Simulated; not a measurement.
# Which axis? Three views of GaPO₄

GaPO₄ (space group P3₁21, No. 152), a = 4.829 Å and c = 10.944 Å. This is the relaxed structure, by LDA.

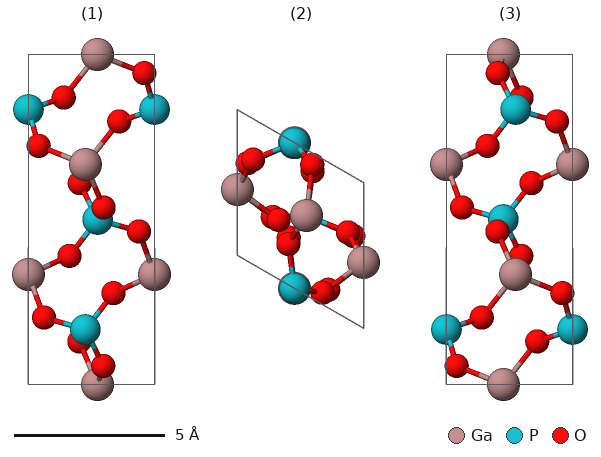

## Read from the plot

1. Which panel looks down c?

## Answers

1. Panel (2). Down c the outline of a hexagonal cell is a rhombus with angles of 60° and 120°, 4.83 Å on a side. The other two show rectangles of 4.18 by 10.94 Å, since a and b make an angle of 120° and so one of them is seen foreshortened.

Atoms that lie behind one another merge in such a view: the 23 balls drawn show at 21 places down a, 21 places down b and 17 places down c.

Cost of the run (cell relaxation, LDA, GaPO4, 18 atoms, k-mesh 6×6×2, cutoff 420 eV): 49 s of wall time on 8 threads of Arm Neoverse V1, shared host.
